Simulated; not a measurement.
## Energy of SrCl₂ along an even scaling of the cell

System: SrCl₂ (Fm-3m, 3 atoms in the cell).
Method: DFT, PBEsol, all-electron LAPW, scalar-relativistic; levels at fixed fractional wave vectors of a strained or displaced cell, no spin polarisation.

The 7 runs differ only in the geometry, by an even scaling of the cell at fixed fractional positions. The structure derives from an entry of the Crystallography Open Database.

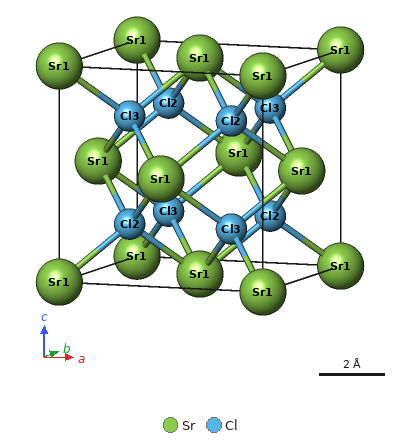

Figure 1. The structure of run 4 (ball-and-stick view of the cell 4 times as large as that of the calculation, set on its symmetry axes, seen slightly off an axis; atoms are numbered from 1 in the order of the input).

**Input of run 4**
```yaml
crystal:
  lattice:
    - [3.35612927544, 3.35612927544, 0.0]
    - [-3.35612927544, 3.35612927544, 0.0]
    - [0.0, 3.35612927544, 3.35612927544]
  atoms:
    - { symbol: Sr, position: [0.0, 0.0, 0.0] }
    - { symbol: Cl, position: [0.25, 0.75, 0.5] }
    - { symbol: Cl, position: [0.75, 0.25, 0.5] }
kpoints:
  mp_grid: { grid: [6, 6, 6] }
scf:
  occupations: { method: fixed }
  convergence: { dr2_threshold: 1.0e-10 }
hamiltonian:
  xc: pbesol
  pseudopotentials: { kind: all_electron, lapw: { basis_error: 0.0005 } }
output:
  forces: true
  stress: true
  eigenstates:
    kpoints:
      - [0.0, 0.0, 0.0]
      - [-0.5, 0.5, 0.0]
      - [-0.5, -0.5, -0.5]
      - [0.0, 0.0, -0.5]
      - [0.0, -0.5, -0.5]
      - [0.0, 0.5, 0.0]
      - [-0.5, 0.0, 0.0]
      - [-0.5, 0.0, -0.5]
  eigenvalues: true
```

Command:
```bash
dft run input.yaml --threads 1 --pin off --max-ram 3072MiB --backend cpu --events-out ev --progress --plain --runs-dir out
```

Run 6 differs from it as follows:
```diff
-    - [3.35612927544, 3.35612927544, 0.0]
-    - [-3.35612927544, 3.35612927544, 0.0]
-    - [0.0, 3.35612927544, 3.35612927544]
+    - [3.4553208695, 3.4553208695, 0.0]
+    - [-3.4553208695, 3.4553208695, 0.0]
+    - [0.0, 3.4553208695, 3.4553208695]
```

**Results, with one run withheld**

```tsv
run	volume per atom (Å³)	free energy per atom, from the lowest run given (meV)	pressure (GPa)	gap on the mesh (eV)
1	21.763	208.66	15.00	5.03
2	23.039	110.08	9.98	5.13
3	23.996	59.63	7.00	5.19
4	25.201	18.75	4.00	5.26
5	26.220	0.00	1.98	5.30
6	27.503	?	?	?
7	29.150	3.53	−1.97	5.04
```

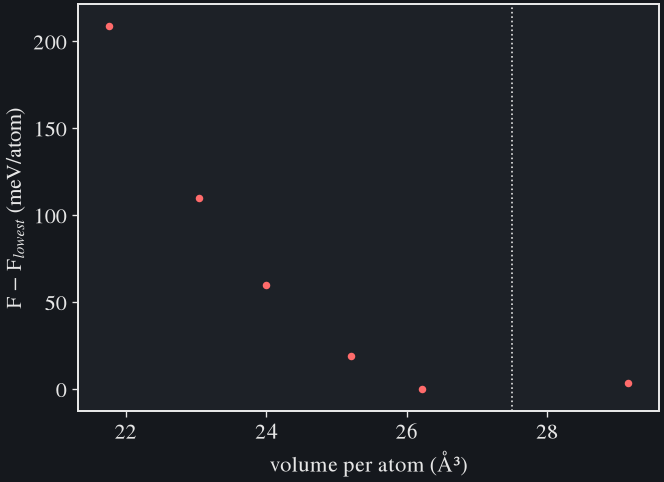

Figure 2. Free energy per atom of the runs given; the dotted line marks run 6.

Fit the runs given and predict run 6.

A cubic polynomial in V^(−2/3) (the Birch–Murnaghan form), fitted to the 6 runs given, misses them by at most 0.03 meV per atom. With x = V^(−2/3) − 0.11787 Å⁻², it reads F = 32.687 + 10067 x + 6.4172e+05 x² + 1.2777e+06 x³ (meV per atom). At run 6 it gives −7.43 meV per atom, and the run itself gives −7.39. The slope of the fit gives a pressure −dF/dV of −0.04 GPa there, and the run prints −0.04 GPa. The fit has its minimum at 27.473 Å³ per atom, where V d²F/dV² gives 38.2 GPa: the bulk modulus at this level, since symmetry fixes the shape and the positions. The gap on the mesh lies between 5.03 eV (run 1) and 5.30 eV (run 5); run 6 has 5.25 eV. These are gaps of this functional on this mesh, which can miss the band edges; they aren't the measured gap.

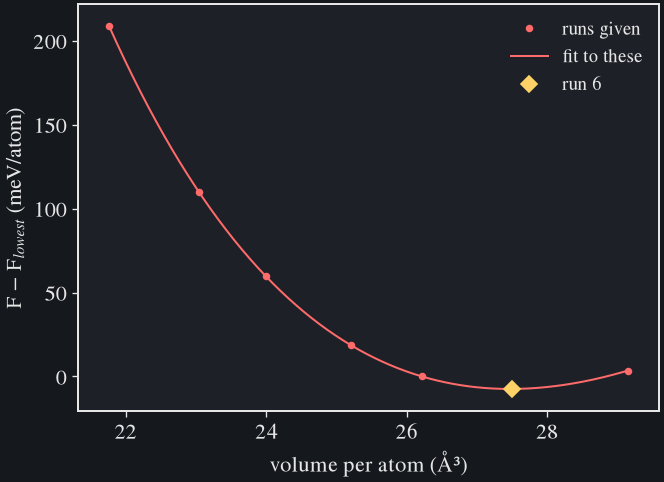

Figure 3. The fit and the withheld run.

**Output, shortened to warnings, some set-up lines, iterations and results (run 6)**
```
Basis set: ecut = 171.6381337991367 eV, 411 PW (Γ), exchange–correlation at level 2
Symmetry: 48 space group operations
k-points: 16 of 216
Initial density: superposition of atomic densities (chi_scale 0.1, normalization cell, long waves kept (reshape's long-wave potential 0.00 eV rms))
[...]
SCF iter   1: F=—  HF=-111553.584393 eV  |F-HF|=—  |Δ(HF+E_count)|=         —  Δρ=1.83e-2  dr2=5.26e-1  ethr=9.41e-4  ⟨swp⟩=2.2  Hψ=3274  notcnv=0
SCF iter   2: F=—  HF=-111553.347497 eV  |F-HF|=—  |Δ(HF+E_count)|=   2.37e-1  Δρ=5.05e-3  dr2=3.85e-2  ethr=6.88e-5  ⟨swp⟩=2.0  Hψ=2980  notcnv=0
SCF iter   3: F=—  HF=-111553.354870 eV  |F-HF|=—  |Δ(HF+E_count)|=         —  Δρ=2.84e-3  dr2=1.28e-2  ethr=6.87e-5  ⟨swp⟩=3.0  Hψ=1823  notcnv=0
SCF iter   4: F=—  HF=-111553.362864 eV  |F-HF|=—  |Δ(HF+E_count)|=   7.99e-3  Δρ=2.25e-4  dr2=7.23e-5  ethr=2.28e-5  ⟨swp⟩=3.5  Hψ=1870  notcnv=0
SCF iter   5: F=—  HF=-111553.362995 eV  |F-HF|=—  |Δ(HF+E_count)|=   1.32e-4  Δρ=5.77e-5  dr2=3.44e-6  ethr=1.29e-7  ⟨swp⟩=4.0  Hψ=1957  notcnv=0
SCF iter   6: F=—  HF=-111553.363008 eV  |F-HF|=—  |Δ(HF+E_count)|=   1.27e-5  Δρ=1.04e-5  dr2=7.39e-8  ethr=6.14e-9  ⟨swp⟩=4.1  Hψ=2027  notcnv=0
SCF iter   7: F=—  HF=-111553.363008 eV  |F-HF|=—  |Δ(HF+E_count)|=   4.14e-7  Δρ=1.21e-6  dr2=2.56e-9  ethr=1.32e-10  ⟨swp⟩=4.4  Hψ=2028  notcnv=0
SCF iter   8: F=—  HF=-111553.363008 eV  |F-HF|=—  |Δ(HF+E_count)|=   1.58e-8  Δρ=2.86e-7  dr2=1.51e-10  ethr=6.91e-12 (applied; sched 4.56e-12)  ⟨swp⟩=4.2  Hψ=1995  notcnv=0
SCF iter   9: F=-111553.363008 eV  HF=-111553.363009 eV  |F-HF|=7.28e-11  |Δ(HF+E_count)|=   1.14e-9  Δρ=2.45e-8  dr2=5.25e-13  ethr=6.48e-12 (applied; sched 1.00e-12)  …
SCF 1 converged in 9 iterations: F = -111553.363008 eV  dr2 = 5.25e-13
NSCF: frozen V_eff on 8 k-points
SCF converged after 9 iterations
Free energy (F): -111553.363008 eV
Harris-Foulkes:  -111553.363009 eV  (|F-HF|=7.28e-11)
Internal energy: -111553.363008 eV  (E = F + TS)
E sigma→0 (E₀):  -111553.363008 eV
Fermi energy:    4.243115 eV
--- Per-component energies (eV) ---
  E_band       = -5831.297894
  E_kinetic    = 114235.668492
  E_xc         = -4308.874489
  E_electrostatic = -221480.157012  (all electrons and nuclei)
  E_smearing   = -0.000000  (= −TS)
  E_closure    = 0.000000  (closes the sum)
  E_atoms      = -111540.066646  (free atoms, spherical and without spin; not in F)
  Σ components = -111553.363008   (vs F -111553.363008, Δ=0.00e0)
  Basis errors (estimates in eV, not in F): energy 2.4e-4 per atom: plane waves 2.2e-4 (1.2e-4 summed), levels above the bands 0.0e0, relativity 5.6e-9, radial functions 2.2e-5, core shells 4.4e-7; eigenvalues (radial functions only) 1.7e-6; not estimated: angular momenta, meshes, grids; target …
--- Forces (eV/Å), atoms counted from 1 ---
  atom   1  Sr    -0.00000000    -0.00000000     0.00000000
  atom   2  Cl    -0.00000000     0.00000000    -0.00000000
  atom   3  Cl    -0.00000000     0.00000000    -0.00000000
  max |Σ_I F_I| component: 8.10e-18 eV/Å
--- Stress (GPa, compression-positive) ---
       -0.043586       0.000000       0.000000
        0.000000      -0.043586       0.000000
        0.000000       0.000000      -0.043586
  P = ⅓ Tr σ = -0.0436 GPa (-0.436 kbar)
```

Timing: 7 timed runs behind this (inputs of 3 atoms) took 8.9 to 9.5 s of wall time each (median 9.3 s), on one thread of Intel Xeon Platinum 8375C (Ice Lake). The hosts were shared, so the times are rough. The program was a development build.
